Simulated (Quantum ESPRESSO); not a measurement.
# Monolayer MgAl2S4: surface electronic structure, part 7 of 7

Aim: the bands that angle-resolved photoemission would see on monolayer MgAl2S4, and the vacuum level.

Quantum ESPRESSO 7.5; DFT, PBEsol, plane waves, ultrasoft GBRV pseudopotentials, scalar-relativistic.

So far. Step 2 (The crystal that the slab is cut from): At this level the gap is 1.89 eV on the k-mesh of the self-consistent run, which can miss the band edges.

**9. Constant-energy maps**

The bands are solved at chosen points on the fixed potential, and their plane-wave coefficients give each state's share by layer.

File bands.in:

```
&control
  calculation = 'bands'
  prefix = 'pes'
  outdir = './tmp'
  pseudo_dir = './pp'
  verbosity = 'high'
/
&system
  ibrav = 0
  nat = 7
  ntyp = 3
  ecutwfc = 40.0
  ecutrho = 200.0
  occupations = 'smearing'
  nbnd = 29
  smearing = 'fd'
  degauss = 0.00147
/
&electrons
  conv_thr = 7e-09
  mixing_beta = 0.3
  electron_maxstep = 120
  mixing_mode = 'local-TF'
  diago_full_acc = .true.
/
ATOMIC_SPECIES
S 32.0600 s_pbesol_v1.4.uspp.F.UPF
Al 26.9815 al_pbesol_v1.uspp.F.UPF
Mg 24.3050 mg_pbesol_v1.4.uspp.F.UPF
CELL_PARAMETERS angstrom
 3.641045120 -0.000000000 0.000000000
 -1.820522560 3.153237570 0.000000000
 0.000000000 0.000000000 24.038372240
ATOMIC_POSITIONS crystal
S 0.666666670 0.333333330 0.687466680
Al 0.333333330 0.666666670 0.646492830
S 0.333333330 0.666666670 0.556897070
Mg 0.666666670 0.333333330 0.500000000
S 0.000000000 0.000000000 0.443102930
Al 0.000000000 0.000000000 0.353507170
S 0.666666670 0.333333330 0.312533320
K_POINTS crystal
82
 0.29823720 -0.25686300 0.00000000 1
 0.38595760 -0.30072320 0.00000000 1
 0.47367790 -0.34458340 0.00000000 1
 -0.43860170 -0.38844350 0.00000000 1
 -0.35088140 -0.43230370 0.00000000 1
 -0.26316100 -0.47616390 0.00000000 1
 ! [... 74 more points ...]
 -0.08772030 0.04386020 0.00000000 1
 0.00000000 0.00000000 0.00000000 1
```

On the command line:

```console
$ OMP_NUM_THREADS=1 mpirun -n 8 pw.x -nk 8 -in bands.in > bands.out
```

What it wrote:

```text
[banner, memory and clock lines left out]
Program PWSCF v.7.5 starts

          URL

     Atomic positions and unit cell read from directory:
     ./tmp/pes.save/

     Message from routine setup:
     using ibrav=0 with symmetry is DISCOURAGED, use correct ibrav instead

     G-vector sticks info

     bravais-lattice index     =            0
     lattice parameter (alat)  =       6.8806  a.u.
     unit-cell volume          =    1862.4491 (a.u.)^3
     number of atoms/cell      =            7
     number of atomic types    =            3
     number of electrons       =        40.00
     number of Kohn-Sham states=           29
     kinetic-energy cutoff     =      40.0000  Ry
     charge density cutoff     =     200.0000  Ry
     Exchange-correlation= SLA  PW   PSX  PSC
                           (   1   4  10   8   0   0   0)

     celldm(1)=   6.880578  celldm(2)=   0.000000  celldm(3)=   0.000000
     celldm(4)=   0.000000  celldm(5)=   0.000000  celldm(6)=   0.000000

     crystal axes: (cart. coord. in units of alat)
               a(1) = (   1.000000  -0.000000   0.000000 )
               a(2) = (  -0.500000   0.866025   0.000000 )
               a(3) = (   0.000000   0.000000   6.602053 )

     reciprocal axes: (cart. coord. in units 2 pi/alat)
               b(1) = (  1.000000  0.577350 -0.000000 )
               b(2) = (  0.000000  1.154701 -0.000000 )
               b(3) = ( -0.000000 -0.000000  0.151468 )

     PseudoPot. # 1 for S  read from file:
     ./pp/s_pbesol_v1.4.uspp.F.UPF
     Pseudo is Ultrasoft + core correction, Zval =  6.0
     Generated by new atomic code, or converted to UPF format
     Using radial grid of  907 points,  6 beta functions with:
                l(1) =   0
                l(2) =   0
                l(3) =   1
                l(4) =   1
                l(5) =   2
                l(6) =   2
     Q(r) pseudized with  8 coefficients,  rinner =    1.300   1.300   1.300
                                                       1.300   1.300

     PseudoPot. # 2 for Al read from file:
     ./pp/al_pbesol_v1.uspp.F.UPF
     Pseudo is Ultrasoft + core correction, Zval =  3.0
     Generated by new atomic code, or converted to UPF format
     Using radial grid of  893 points,  3 beta functions with:
                l(1) =   0
                l(2) =   1
                l(3) =   2
     Q(r) pseudized with  8 coefficients,  rinner =    0.900   0.900   0.900
                                                       0.900   0.900

     PseudoPot. # 3 for Mg read from file:
     ./pp/mg_pbesol_v1.4.uspp.F.UPF
     Pseudo is Ultrasoft, Zval = 10.0
     Generated by new atomic code, or converted to UPF format
     Using radial grid of  821 points,  7 beta functions with:
                l(1) =   0
                l(2) =   0
                l(3) =   0
                l(4) =   1
                l(5) =   1
                l(6) =   2
                l(7) =   2
     Q(r) pseudized with  8 coefficients,  rinner =    1.200   1.200   1.200
                                                       1.200   1.200

     atomic species   valence    mass     pseudopotential
     S                 6.00    32.06000     S ( 1.00)
     Al                3.00    26.98150     Al( 1.00)
     Mg               10.00    24.30500     Mg( 1.00)

     12 Sym. Ops., with inversion, found ( 6 have fractional translation)

                                    s                        frac. trans.

      isym =  1     identity

 cryst.   s( 1) = (     1          0          0      )
                  (     0          1          0      )
                  (     0          0          1      )

 cart.    s( 1) = (  1.0000000  0.0000000  0.0000000 )
                  (  0.0000000  1.0000000  0.0000000 )
                  (  0.0000000  0.0000000  1.0000000 )

      isym =  2     180 deg rotation - cart. axis [1,0,0]

 cryst.   s( 2) = (     1          0          0      )    f =( -0.3333333 )
                  (    -1         -1          0      )       (  0.3333333 )
                  (     0          0         -1      )       ( -0.0000000 )

 cart.    s( 2) = (  1.0000000  0.0000000  0.0000000 )    f =( -0.5000000 )
                  (  0.0000000 -1.0000000  0.0000000 )       (  0.2886751 )
                  (  0.0000000  0.0000000 -1.0000000 )       ( -0.0000000 )

      isym =  3     120 deg rotation - cryst. axis [0,0,1]

 cryst.   s( 3) = (     0          1          0      )
                  (    -1         -1          0      )
                  (     0          0          1      )

 cart.    s( 3) = ( -0.5000000 -0.8660254  0.0000000 )
                  (  0.8660254 -0.5000000  0.0000000 )
                  (  0.0000000  0.0000000  1.0000000 )

      isym =  4     120 deg rotation - cryst. axis [0,0,-1]

 cryst.   s( 4) = (    -1         -1          0      )
                  (     1          0          0      )
                  (     0          0          1      )

 cart.    s( 4) = ( -0.5000000  0.8660254  0.0000000 )
                  ( -0.8660254 -0.5000000  0.0000000 )
                  (  0.0000000  0.0000000  1.0000000 )

      isym =  5     180 deg rotation - cryst. axis [0,1,0]

 cryst.   s( 5) = (    -1         -1          0      )    f =( -0.3333333 )
                  (     0          1          0      )       (  0.3333333 )
                  (     0          0         -1      )       ( -0.0000000 )

 cart.    s( 5) = ( -0.5000000 -0.8660254  0.0000000 )    f =( -0.5000000 )
                  ( -0.8660254  0.5000000  0.0000000 )       (  0.2886751 )
                  (  0.0000000  0.0000000 -1.0000000 )       ( -0.0000000 )

      isym =  6     180 deg rotation - cryst. axis [1,1,0]

 cryst.   s( 6) = (     0          1          0      )    f =( -0.3333333 )
                  (     1          0          0      )       (  0.3333333 )
                  (     0          0         -1      )       ( -0.0000000 )

 cart.    s( 6) = ( -0.5000000  0.8660254  0.0000000 )    f =( -0.5000000 )
                  (  0.8660254  0.5000000  0.0000000 )       (  0.2886751 )
                  (  0.0000000  0.0000000 -1.0000000 )       ( -0.0000000 )

      isym =  7     inversion

 cryst.   s( 7) = (    -1          0          0      )    f =( -0.3333333 )
                  (     0         -1          0      )       (  0.3333333 )
                  (     0          0         -1      )       ( -0.0000000 )

 cart.    s( 7) = ( -1.0000000  0.0000000  0.0000000 )    f =( -0.5000000 )
                  (  0.0000000 -1.0000000  0.0000000 )       (  0.2886751 )
                  (  0.0000000  0.0000000 -1.0000000 )       ( -0.0000000 )

      isym =  8     inv. 180 deg rotation - cart. axis [1,0,0]

[...]
5.3969   5.5220   5.8728   6.1576   6.4219

          k = 0.4737-0.1244 0.0000 (  7976 PWs)   bands (ev):

   -73.8793 -40.8588 -40.8551 -40.8278 -12.9162 -12.9126 -11.7192 -11.4009
    -6.3028  -6.2318  -4.3201  -4.0228  -3.8427  -3.6387  -3.4507  -2.5264
    -2.2557  -1.8913  -1.4627  -0.8160   2.8664   3.0896   3.7170   4.0656
     5.2591   5.4966   5.8459   6.1071   6.5702

          k =-0.4386-0.7018 0.0000 (  7955 PWs)   bands (ev):

   -73.8792 -40.8590 -40.8557 -40.8277 -12.7767 -12.7761 -11.5879 -11.4020
    -6.3897  -6.3706  -4.4753  -4.2816  -4.0511  -3.7982  -3.2696  -2.8345
    -2.1444  -2.0933  -1.6617  -1.1020   2.9551   3.3964   4.0286   4.1085
     5.1035   5.2748   5.8640   6.4104   6.6499

          k =-0.3509-0.7018 0.0000 (  7976 PWs)   bands (ev):

   -73.8792 -40.8587 -40.8562 -40.8277 -12.7536 -12.7529 -11.5672 -11.3956
    -6.2885  -6.2625  -4.6788  -4.5730  -3.9466  -3.7814  -3.3677  -2.8436
    -2.2227  -2.0873  -1.7388  -1.2962   3.1546   3.6504   4.2508   4.5136
     4.9597   5.4315   5.8830   6.4397   7.2211

          k =-0.2632-0.7018 0.0000 (  7975 PWs)   bands (ev):

   -73.8793 -40.8584 -40.8561 -40.8277 -12.8182 -12.8160 -11.6347 -11.3828
[...]
5.0051   5.7966   5.9332   6.2777   6.6934

          k =-0.1754 0.4529 0.0000 (  7979 PWs)   bands (ev):

[...]
5.1050   5.5149   5.7520   6.3348   6.8118

          k =-0.0877 0.4529 0.0000 (  7986 PWs)   bands (ev):

[...]
5.3785   5.5055   5.7854   6.1038   6.5702

          k = 0.0000 0.4529 0.0000 (  7990 PWs)   bands (ev):

[...]
5.2489   5.3767   6.0353   6.1353   6.7865

          k = 0.2982-0.0367 0.0000 (  7938 PWs)   bands (ev):

[...]
4.9372   5.2916   5.6798   5.8528   6.4210

          k = 0.3860-0.0367 0.0000 (  7981 PWs)   bands (ev):

[...]
4.9400   5.2758   5.8505   6.3744   6.4153

          k = 0.4737-0.0367 0.0000 (  7986 PWs)   bands (ev):

[...]
5.0609   5.4936   5.8157   6.3325   6.7432

          k =-0.4386-0.6140 0.0000 (  7978 PWs)   bands (ev):

[...]
4.9437   5.7401   6.0095   6.3755   7.0869

          k =-0.3509-0.6140 0.0000 (  7963 PWs)   bands (ev):

[...]
4.8094   6.2426   6.3673   6.6167   7.1784

          k =-0.2632-0.6140 0.0000 (  7971 PWs)   bands (ev):

[...]
4.8469   5.8850   6.0995   6.5158   7.2640

          k =-0.1754-0.6140 0.0000 (  7959 PWs)   bands (ev):

[...]
5.0918   5.2876   5.8616   6.4025   6.6913

          k =-0.0877-0.6140 0.0000 (  7975 PWs)   bands (ev):

[...]
k = 0.0000 0.5407 0.0000 (  7972 PWs)   bands (ev):

[...]
k =-0.2982-0.0367 0.0000 (  7938 PWs)   bands (ev):

[...]
k = 0.2982 0.0510 0.0000 (  7934 PWs)   bands (ev):

[...]
k = 0.3860 0.0510 0.0000 (  7969 PWs)   bands (ev):

[...]
k = 0.4737 0.0510 0.0000 (  7989 PWs)   bands (ev):

[...]
k =-0.4386-0.5263 0.0000 (  7984 PWs)   bands (ev):

[...]
k =-0.3509-0.5263 0.0000 (  7971 PWs)   bands (ev):

[...]
k =-0.2632-0.5263 0.0000 (  7982 PWs)   bands (ev):

[...]
k =-0.1754-0.5263 0.0000 (  7957 PWs)   bands (ev):

[...]
k =-0.0877-0.5263 0.0000 (  7969 PWs)   bands (ev):

[...]
k = 0.0000-0.5263 0.0000 (  7972 PWs)   bands (ev):

[...]
k = 0.2982 0.1387 0.0000 (  7954 PWs)   bands (ev):

[...]
k = 0.3860 0.1387 0.0000 (  7971 PWs)   bands (ev):

[...]
k = 0.4737 0.1387 0.0000 (  7966 PWs)   bands (ev):

[...]
k =-0.4386-0.4386 0.0000 (  7954 PWs)   bands (ev):

[...]
k =-0.3509-0.4386 0.0000 (  7981 PWs)   bands (ev):

[...]
k = 0.0000-0.4386 0.0000 (  7972 PWs)   bands (ev):

[...]
k = 0.2982 0.2265 0.0000 (  7969 PWs)   bands (ev):

[...]
k = 0.3860 0.2265 0.0000 (  7986 PWs)   bands (ev):

[...]
k = 0.4737 0.2265 0.0000 (  7976 PWs)   bands (ev):

[...]
k = 0.0000-0.3509 0.0000 (  7952 PWs)   bands (ev):

[...]
k = 0.2982 0.3142 0.0000 (  7992 PWs)   bands (ev):

[...]
k = 0.3860 0.3142 0.0000 (  7970 PWs)   bands (ev):

[...]
k = 0.4737 0.3142 0.0000 (  7986 PWs)   bands (ev):

[...]
k = 0.0000-0.2632 0.0000 (  7938 PWs)   bands (ev):

[...]
k = 0.2982 0.4019 0.0000 (  7988 PWs)   bands (ev):

[...]
k = 0.3860 0.4019 0.0000 (  7958 PWs)   bands (ev):

[...]
k = 0.4737 0.4019 0.0000 (  7961 PWs)   bands (ev):

[...]
k =-0.1754-0.1754 0.0000 (  7928 PWs)   bands (ev):

[...]
k =-0.0877-0.1754 0.0000 (  7894 PWs)   bands (ev):

[...]
k = 0.0000-0.1754 0.0000 (  7918 PWs)   bands (ev):

[...]
k = 0.2982 0.4896 0.0000 (  7965 PWs)   bands (ev):

[...]
k = 0.3860 0.4896 0.0000 (  7973 PWs)   bands (ev):

[...]
k = 0.4737 0.4896 0.0000 (  7979 PWs)   bands (ev):

[...]
k =-0.4386-0.0877 0.0000 (  7982 PWs)   bands (ev):

[...]
k =-0.3509-0.0877 0.0000 (  7964 PWs)   bands (ev):

[...]
k =-0.2632-0.0877 0.0000 (  7944 PWs)   bands (ev):

[...]
k =-0.1754-0.0877 0.0000 (  7920 PWs)   bands (ev):

[...]
k =-0.0877-0.0877 0.0000 (  7880 PWs)   bands (ev):

[...]
k = 0.0000-0.0877 0.0000 (  7850 PWs)   bands (ev):

[...]
k = 0.2982 0.5774 0.0000 (  7957 PWs)   bands (ev):

[...]
k = 0.3860 0.5774 0.0000 (  7969 PWs)   bands (ev):

[...]
4.8290   6.3236   6.3650   6.4730   7.0389

          k = 0.4737 0.5774 0.0000 (  7975 PWs)   bands (ev):

[...]
5.0024   5.8115   5.9396   6.2776   6.7035

          k =-0.4386 0.0000 0.0000 (  7985 PWs)   bands (ev):

[...]
4.9276   5.3325   5.9329   6.2994   6.4593

          k =-0.3509 0.0000 0.0000 (  7961 PWs)   bands (ev):

[...]
4.7299   5.0823   5.9555   6.0414   6.3281

          k =-0.2632 0.0000 0.0000 (  7937 PWs)   bands (ev):

[...]
4.9782   5.3936   5.5452   5.6257   6.3171

          k =-0.1754-0.0000 0.0000 (  7887 PWs)   bands (ev):

[...]
-5.6018  -4.5528  -3.3049  -3.2911  -2.9196  -2.5594  -2.5391  -1.6640
    -1.1584  -0.8819  -0.4246  -0.0920   3.3102   3.5216   4.2730   4.3380
     5.0255   5.2968   5.3134   5.6031   5.7986

          k =-0.0877 0.0000 0.0000 (  7855 PWs)   bands (ev):

   -73.8795 -40.8534 -40.8531 -40.8287 -13.9552 -13.9330 -12.5857 -11.7666
    -5.7121  -4.5696  -2.9048  -2.5974  -2.5759  -2.3197  -2.3192  -1.6262
    -0.6157  -0.4506  -0.1343   0.0498   2.6665   2.8956   4.5663   4.6249
     4.8632   5.0711   5.1405   5.1845   5.2511

          k = 0.0000 0.0000 0.0000 (  7867 PWs)   bands (ev):

   -73.8795 -40.8530 -40.8530 -40.8288 -14.0049 -13.9822 -12.6285 -11.7933
    -5.7550  -4.5911  -2.9064  -2.2437  -2.2437  -2.2425  -2.2425  -1.6460
    -0.3592  -0.3592   0.0829   0.0829   2.3376   2.5811   4.4643   4.7809
     4.9706   4.9706   4.9986   4.9986   5.1487

     XML data file, pseudopotentials, collected wavefunctions

                                        0.00s GPU  (     828 calls)
```

It took 2.1 min on 8 MPI ranks of Arm Neoverse N1, shared host; 17 min of CPU time.

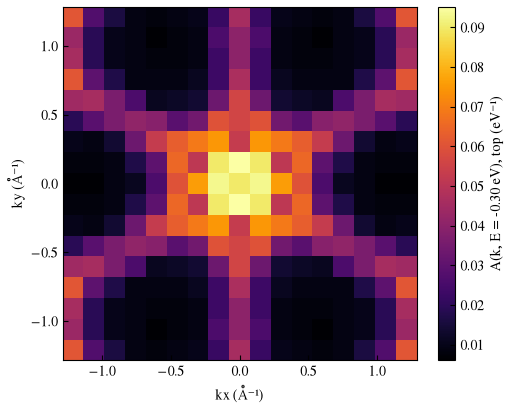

A(k, E = -0.30 eV), top over kx and ky. Zero: valence-band maximum; centre [0, 0, 0]; axes [1, 0, 0], [0, 1, 0].

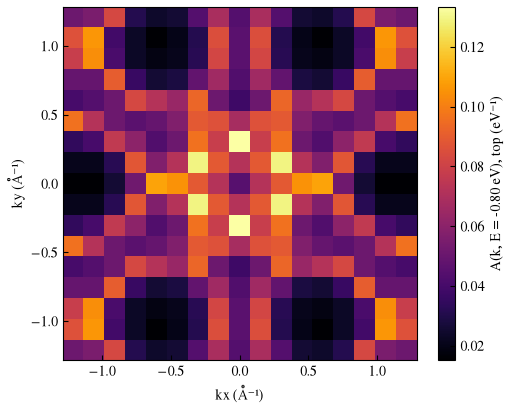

A(k, E = -0.80 eV), top over kx and ky. Zero: valence-band maximum; centre [0, 0, 0]; axes [1, 0, 0], [0, 1, 0].

Levels are drawn here with a half width of 0.2 eV, so heights of A(k,E) don't compare between steps with other widths.

In the map at -0.30 eV the intensity peaks 0.15 Å⁻¹ from the map's centre (the map runs past the first zone), and 40 % of the points pass 30 % of that peak; the grid step of 0.15 Å⁻¹ is coarse against sharp contours.

**10. Results**

```yaml
ionisation_potential: 5.29 eV
electron_affinity_kohn_sham: 3.32 eV
```

The valence top of monolayer MgAl2S4 lies 5.29 eV below the vacuum and the lowest empty level 3.32 eV. The gap on the path is indirect, from Γ to M. At 21.2 eV the valence spectrum has its highest listed peaks within 10.2 eV at 0.8 eV (S 3p), 1.8 eV (S 3p), 2.4 eV (S 3p), 3.4 eV (S 3p) and 6.3 eV (S 3p). At 1486.7 eV the valence spectrum has its highest listed peaks within 13 eV at 1.8 eV (S 3p), 2.3 eV (S 3p), 3.5 eV (S 3p), 6.3 eV (S 3p) and 11.7 eV (S 3s), and the deeper S 3s line at 13.0 eV is higher still. The shell named is the one with most of the intensity, cross sections included, not always the one with most states there. In the main run, from 1486.7 eV towards hard X-rays the S 3s share grows by 22 points, as its cross section falls more slowly with photon energy than those of the shells it gains on. The structure comes from a computed Materials Project entry, not from a measurement. The affinity uses the Kohn–Sham gap, which is too small, so the true affinity is lower and the true ionisation potential usually higher.

[Logs are printed without paths, hosts, clocks, repeated set-up lines and the standing remarks that a program may print on its own settings, such as how far it seeks lower states.]

[Hosts, paths, dates, database ids (printed as entryN), source tags and the programs' standing remarks are cut or masked in the printed files.]

[Maps of the electrostatic potential energy from the unnamed code leave out the sawtooth potential of an applied field or a dipole correction, so their vacuum need not be flat; work functions include it.]
